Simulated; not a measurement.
## FeP$_{2}$: dielectric-response calculation

- system: FeP$_{2}$ (Pnnm, 6 atoms in the cell)
- method: DFT, PBE, plane waves, PAW, no spin polarisation

The structure derives from a Materials Project entry. The geometry comes from this level: r2SCAN.

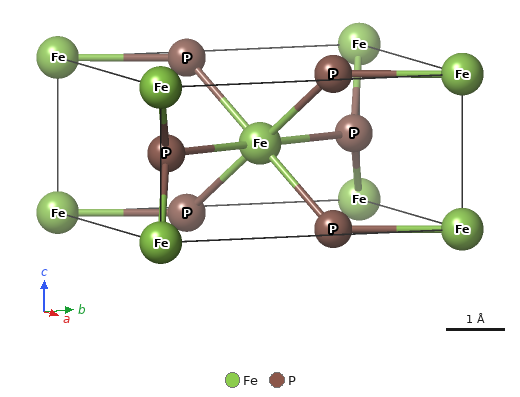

The structure (ball-and-stick view of the cell of the calculation, seen slightly off an axis). An atom can appear more than once, as a periodic image.

## Summary

```csv
quantity,value
outcome,converged
space group (tolerance 0.01 Å),Pnnm (58)
electrons treated,52
free energy,−11987.0962 eV
Fermi energy,13.447 eV
gap on the k-point mesh,0.44 eV
"ε∞ (xx, yy, zz)","21.68, 25.60, 19.07"
Born charges (mean of the diagonal),"Fe1, Fe2 (−6.13 e); all 4 P atoms (3.07 e)"
hardware,"4 threads of Arm Neoverse V1, 24 GiB of memory available, shared host"
wall time,64 s (CPU time 4 min)
peak memory,1 GiB
```

## The input
```yaml
crystal:
  lattice:
    - [4.9285198329, 0.0, 0.0]
    - [0.0, 5.6334881518, 0.0]
    - [0.0, 0.0, 2.7171241705]
  atoms:
    - { symbol: Fe, position: [0.5, 0.5, 0.5] }
    - { symbol: Fe, position: [0.0, 0.0, 0.0] }
    - { symbol: P, position: [0.3286757706, 0.8692234516, 0.5] }
    - { symbol: P, position: [0.6713242294, 0.1307765484, 0.5] }
    - { symbol: P, position: [0.1713242294, 0.3692234516, 0.0] }
    - { symbol: P, position: [0.8286757706, 0.6307765484, 0.0] }
kpoints:
  mp_grid: { grid: [4, 4, 8] }
hamiltonian:
  xc: pbe
scf:
  occupations: { method: fixed }
dielectric: {}
```

Run as:
```bash
dft run input.yaml --threads 4 --pin off --max-ram 5529MiB --backend cpu --events-out ev --progress --plain --runs-dir out
```

## The program's output
```
Engine: dft, aarch64-unknown-linux-gnu
Pseudopotentials: kind: paw
Pseudopotential: Fe, paw, valence charge 16, recommended cutoff 420 eV (normal), Fe.paw
Pseudopotential: P, paw, valence charge 5, recommended cutoff 420 eV (normal), P.paw
Functional definition: PBE
  parameter kappa = 0.804
  parameter beta = 0.06672455060314922
  exchange = pbe_x(kappa = kappa, mu = beta*pi^2/3)
  correlation = pbe_c(beta = beta)
Crystal: 6 atoms, lattice volume = 75.440 Å³
Basis set: ecut = 420 eV, 1487 PW (Γ), exchange–correlation on 72×80×40 points (8 copies of the dense FFT grid, shifted against one another)
Bands: 32, of which v1, the nominal top of the filled ones, is band 26 counted from 1 (25 counted from 0)
Symmetry: 8 space group operations
k-points: 68 of 128 (irreducible under 1 space group operation, time reversal used)
Non-local potential: Fe, projectors of the file, l = 0: 3, l = 1: 2, l = 2: 3, l = 3: 1
Non-local potential: P, projectors of the file, l = 0: 2, l = 1: 2, l = 2: 2
PAW form: soft (Blöchl's): semilocal exchange-correlation on the pseudo side does not see the compensation charge
PAW one-centre angular grid: Fe, 590 points (default); XC on 64 Gauss nodes
PAW one-centre angular grid: P, 110 points (default); XC on 64 Gauss nodes
Initial density: superposition of atomic densities (neutral atoms: chi_scale 0, normalization atom), corrected by the library's trained network
Initial wavefunctions: pseudopotential atomic-orbital guess
Functional: x = pbe(κ = 0.804, μ = 0.2195149727645171), c = pbe(β = 0.06672455060314922)
SCF iter   1: F=—  HF=-11987.100011 eV  |F-HF|=—  |Δ(HF+E_count)|=         —  Δρ=5.64e-3  dr2=8.38e-3  ethr=1.77e-3  ⟨swp⟩=4.8  Hψ=8227  notcnv=0  defer=258
preconditioner: auto → none  [insulator: Δε(μ)=0.443 eV  Ē_g=7.156 eV  n_scr=14 (ndim 8)  ℏωp=25.7 eV  f_vac=0.000  ε∞_Penn≈13.9]
SCF iter   2: F=—  HF=-11987.096482 eV  |F-HF|=—  |Δ(HF+E_count)|=   3.53e-3  Δρ=2.46e-3  dr2=3.01e-3  ethr=1.61e-5  ⟨swp⟩=2.5  Hψ=4228  notcnv=0  defer=272
SCF iter   3: F=—  HF=-11987.100653 eV  |F-HF|=—  |Δ(HF+E_count)|=   4.17e-3  Δρ=7.75e-3  dr2=4.54e-2  ethr=5.79e-6  ⟨swp⟩=3.0  Hψ=4003  notcnv=0  defer=272  recentre
SCF iter   4: F=—  HF=-11987.096195 eV  |F-HF|=—  |Δ(HF+E_count)|=   4.46e-3  Δρ=5.27e-4  dr2=6.31e-5  ethr=5.79e-6  ⟨swp⟩=2.8  Hψ=3877  notcnv=0  defer=272
SCF iter   5: F=—  HF=-11987.096223 eV  |F-HF|=—  |Δ(HF+E_count)|=   2.85e-5  Δρ=1.75e-4  dr2=1.58e-5  ethr=1.21e-7  ⟨swp⟩=2.2  Hψ=3286  notcnv=0  defer=247
SCF iter   6: F=—  HF=-11987.096220 eV  |F-HF|=—  |Δ(HF+E_count)|=   3.29e-6  Δρ=1.90e-5  dr2=9.65e-8  ethr=3.04e-8  ⟨swp⟩=2.0  Hψ=2597  notcnv=0  defer=122
SCF iter   7: F=—  HF=-11987.096222 eV  |F-HF|=—  |Δ(HF+E_count)|=   1.94e-6  Δρ=5.01e-6  dr2=1.32e-8  ethr=1.86e-10  ⟨swp⟩=2.0  Hψ=3144  notcnv=0  defer=118
SCF iter   8: F=—  HF=-11987.096222 eV  |F-HF|=—  |Δ(HF+E_count)|=  3.89e-10  Δρ=6.85e-7  dr2=3.09e-10  ethr=2.54e-11  ⟨swp⟩=2.2  Hψ=2592  notcnv=0  defer=118
SCF iter   9: F=-11987.096222 eV  HF=-11987.096222 eV  |F-HF|=3.46e-11  |Δ(HF+E_count)|=  1.82e-12  Δρ=2.20e-7  dr2=3.62e-11  ethr=1.00e-12  ⟨swp⟩=8.6  Hψ=8008  notcnv=0
SCF 1 converged in 9 iterations: F = -11987.096222 eV  dr2 = 3.62e-11
  greatest PAW one-centre occupation: 1.000 electrons in one spin orbital (limit 2), on the Fe atom at site 1 (counted from 0), in its partial waves of l = 0
DFPT response loops at Γ: preconditioner auto → Resta (q_TF=auto, 2.564 Å⁻¹)  ε∞=11.7 (no band partly filled); β = 1.00, the filter's whole step (`scf.mixing.beta` (0.50) is not read by the response loops at its default; to damp them type it under 1.00, their step now; it binds the ground state too); Broyden in place of MSR1
── the response to a field inside a basis, on 6×6×12 k-points: an SCF that follows is theirs, and a resumed run solves both again ──
Bands: 27, of which v1, the nominal top of the filled ones, is band 26 counted from 1 (25 counted from 0)
k-points: 54 of 432
Initial density: handed on by an earlier stage of this run
Initial wavefunctions: pseudopotential atomic-orbital guess (no wavefunctions were taken with the density)
Eigensolver: Dense (54 Hₖ)
SCF iter   1: F=—  HF=-11987.069988 eV  |F-HF|=—  |Δ(HF+E_count)|=         —  Δρ=2.13e-4  dr2=1.11e-5  ethr=1.00e-1
preconditioner: auto → none  [insulator: Δε(μ)=0.496 eV  Ē_g=5.756 eV  n_scr=14 (ndim 8)  ℏωp=25.7 eV  f_vac=0.000  ε∞_Penn≈20.9]
SCF iter   2: F=—  HF=-11987.069997 eV  |F-HF|=—  |Δ(HF+E_count)|=   8.75e-6  Δρ=4.12e-4  dr2=1.04e-4  ethr=2.14e-8
SCF iter   3: F=—  HF=-11987.070136 eV  |F-HF|=—  |Δ(HF+E_count)|=   1.39e-4  Δρ=1.38e-3  dr2=1.46e-3  ethr=2.14e-8  recentre
SCF iter   4: F=—  HF=-11987.069991 eV  |F-HF|=—  |Δ(HF+E_count)|=   1.46e-4  Δρ=1.80e-5  dr2=8.02e-8  ethr=2.14e-8
SCF iter   5: F=-11987.069991 eV  HF=-11987.069991 eV  |F-HF|=1.58e-9  |Δ(HF+E_count)|=   1.46e-8  Δρ=3.22e-6  dr2=2.13e-9  ethr=1.54e-10
SCF 1 converged in 5 iterations: F = -11987.069991 eV  dr2 = 2.13e-9
DFPT response loops at Γ: preconditioner auto → Resta (q_TF=auto, 2.564 Å⁻¹)  ε∞=11.0 (no band partly filled); β = 1.00, the filter's whole step (`scf.mixing.beta` (0.50) is not read by the response loops at its default; to damp them type it under 1.00, their step now; it binds the ground state too); Broyden in place of MSR1
SCF converged after 9 iterations
Free energy (F): -11987.096222 eV
Harris-Foulkes:  -11987.096222 eV  (|F-HF|=3.46e-11)
Internal energy: -11987.096222 eV  (E = F + TS)
E sigma→0 (E₀):  -11987.096222 eV
Fermi energy:    13.446974 eV
--- Per-component energies (eV) ---
  E_band       = -434.003683
  E_kinetic    = 1007.624252
  E_local      = -6132.352967  (includes V_loc(G=0)·N_el)
  E_nonlocal   = 554.344510
  E_hartree    = 2656.454583
  E_xc         = -491.849258
  E_vxc        = -560.600768  (∫ρ·V_xc dr)
  E_paw        = -5002.380661  (= ΣΔE_a)
  E_vpaw       = -615.929001  (= ΣTr[D̂ρ^β])
  E_aug_tail   = 0.001709  (compensation charges beyond the density's cutoff)
  E_ewald      = -4578.938390
  E_smearing   = -0.000000  (= −TS)
  E_closure    = 0.000000  (closes the sum)
  Σ components = -11987.096222   (vs F -11987.096222, Δ=0.00e0)
--- Band table (eV; the first three rows and the last of 68) ---
  k-point 0: bands = ["-72.9931", "-72.9931", "-39.2152", "-39.2142", "-39.2096", "-39.2094", "-38.7838", "-38.7822", "-1.3102", "1.4584", "3.0807", "3.7223", "6.8052", "7.9202", "9.1785", "9.2174", "10.1584", "10.3414", "11.5084", "11.9507", "12.1190", "12.1863", "12.8057", "13.1159", "13.2821", "13.4470", "15.7856", "16.0002", "18.1052", "18.1857", "18.9187", "19.0464"]
  k-point 1: bands = ["-72.9917", "-72.9916", "-39.2261", "-39.2259", "-39.2133", "-39.2124", "-38.7821", "-38.7807", "-1.0199", "1.7121", "3.3194", "3.9320", "7.1115", "8.1715", "9.1564", "9.4846", "10.2137", "10.4589", "11.1848", "11.8773", "12.0969", "12.1188", "12.7916", "12.9829", "13.0186", "13.3019", "14.5903", "15.7771", "16.3906", "17.7184", "18.8097", "19.2839"]
  k-point 2: bands = ["-72.9881", "-72.9881", "-39.2657", "-39.2656", "-39.2086", "-39.2079", "-38.7782", "-38.7771", "-0.1664", "2.4192", "4.0062", "4.5204", "7.9684", "8.8949", "9.0122", "9.4016", "10.0573", "10.2516", "10.7290", "11.2581", "11.6591", "12.1078", "12.5135", "12.7155", "12.8967", "12.8971", "13.8833", "14.6153", "15.7209", "16.2099", "16.7993", "18.7780"]
  k-point 67: bands = ["-72.9831", "-72.9831", "-39.3214", "-39.3214", "-39.2018", "-39.2018", "-38.7723", "-38.7723", "3.0426", "3.0426", "5.6328", "5.6328", "6.9032", "6.9032", "7.6743", "7.6743", "10.1952", "10.1952", "10.6988", "10.6988", "12.0226", "12.0226", "12.5510", "12.5510", "13.3683", "13.3683", "14.4252", "14.4252", "16.0349", "16.0349", "18.0226", "18.0226"]
--- Dielectric response (ions clamped): 3 representative field directions + reference, inside a basis on a mesh of 432 k-points (Σ response iterations 12) ---
  ε∞ (high-frequency dielectric tensor):
       21.680962     0.000000     0.000000
        0.000000    25.597882     0.000000
        0.000000     0.000000    19.066331
  Born effective charges Z* (e; rows j = field, columns β = displacement):
    site 0:
        -6.05784   -0.12200    0.00000
        -1.10526   -5.42331    0.00000
         0.00000    0.00000   -6.91831
    site 1:
        -6.05784    0.12200    0.00000
         1.10526   -5.42331    0.00000
         0.00000    0.00000   -6.91831
    site 2:
         3.02892   -0.38783    0.00000
        -0.22820    2.71166    0.00000
         0.00000    0.00000    3.45915
    site 3:
         3.02892   -0.38783    0.00000
        -0.22820    2.71166    0.00000
         0.00000    0.00000    3.45915
    site 4:
         3.02892    0.38783    0.00000
         0.22820    2.71166    0.00000
         0.00000    0.00000    3.45915
    site 5:
         3.02892    0.38783    0.00000
         0.22820    2.71166    0.00000
         0.00000    0.00000    3.45915
  Z* charge neutrality: 2.175e-2 e pre-enforcement
  solved inside a basis spanned on kpoints, on 6×6×12 k-points, its susceptibility summed on 8×8×14: ε∞ is read to err by 1.2e-1, Z* by 3.9e-2 e (field_mesh: kpoints solves on kpoints); Z* is corrected for what the basis lacks
```

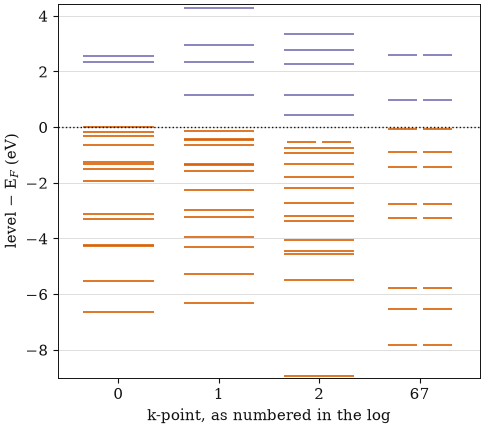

Kohn–Sham levels near the Fermi level (dotted) at the few k-points that the log prints; levels within 0.02 eV of each other stand side by side. Among these points the highest filled and lowest empty levels are 0.44 eV apart, which is the gap on the mesh.
